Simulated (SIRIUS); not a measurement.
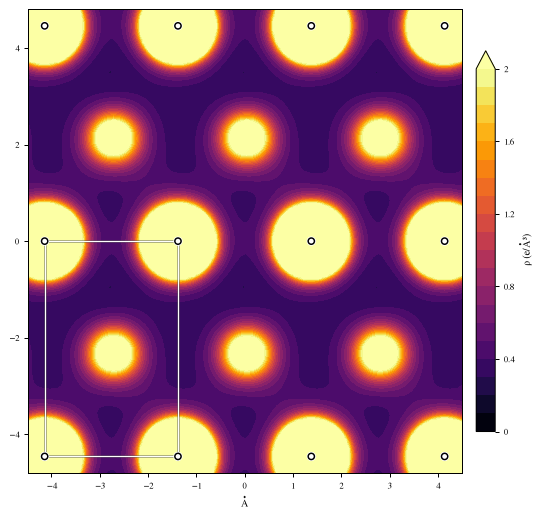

*Re. Total electron density on the (010) plane of the conventional cell. Circles mark the nuclei in the plane (Re).*

Space group P-1; not relaxed (largest force 0.8 eV/Å).

Theory: SIRIUS 7.12.0, Kohn-Sham DFT of a periodic cell, PBE, all-electron FP-LAPW.

The calculation treats all electrons.

The calculation's input:

```
{
  "control": {
    "processing_unit": "cpu",
    "std_evp_solver_name": "lapack",
    "gen_evp_solver_name": "lapack",
    "verbosity": 2,
    "print_forces": true,
    "ortho_rf": true,
    "use_second_variation": true,
    "rmt_max": 3.0,
    "num_bands_to_print": 24,
    "save_wf": true
  },
  "parameters": {
    "electronic_structure_method": "full_potential_lapwlo",
    "xc_functionals": ["XC_GGA_X_PBE", "XC_GGA_C_PBE"],
    "core_relativity": "dirac",
    "valence_relativity": "iora",
    "num_fv_states": 40,
    "smearing": "fermi_dirac",
    "smearing_width": 0.0018374661,
    "pw_cutoff": 20,
    "gk_cutoff": 3.8,
    "lmax_apw": 11,
    "lmax_rho": 8,
    "lmax_pot": 8,
    "num_mag_dims": 0,
    "auto_rmt": 0,
    "ngridk": [11, 11, 6],
    "shiftk": [0, 0, 0],
    "num_dft_iter": 80,
    "energy_tol": 1e-07,
    "density_tol": 1e-05,
    "use_symmetry": true
  },
  "settings": {"tol_ne": 1e-10},
  "iterative_solver": {"type": "exact"},
  "mixer": {"type": "anderson", "beta": 0.5, "max_history": 8},
  "unit_cell": {
    "lattice_vectors": [[5.2171558849, 0.0, 0.0], [-2.6085779424, 4.5181895319, 0.0], [0.0, 0.0, 8.4247770088]],
    "atom_types": ["Re"],
    "atom_files": {"Re": "Re.json"},
    "atoms": {"Re": [[0.671838, 0.324804, 0.744167], [0.301657, 0.618228, 0.265967]]}
  }
}
```

Launched as:

```sh
OMP_NUM_THREADS=1 sirius.scf --input=sirius_start.json --output=start.json
OMP_NUM_THREADS=1 sirius.scf --input=sirius.json --output=output.json --task=1
```

Below, planes, directions and counts refer to the conventional cell (a = 2.76 Å, b = 2.76 Å, c = 4.46 Å, α = 90.00°, β = 90.00°, γ = 120.00°).

Question: Read the bonding off the picture.

Answer:
- The section cuts through Re sites.
- Atoms just off the plane (Re, 0.7 Å away) can leave unmarked features too.
- Re–Re (2.76 Å): ρ is about 0.42 e/Å³ halfway.
- Between the atoms the lowest density in this plane is 0.3 e/Å³.

Run time: the PBE single point behind this (2 atoms in its input) took 6.7 min of wall time on one thread of Arm Neoverse V1. The host was shared with other jobs.
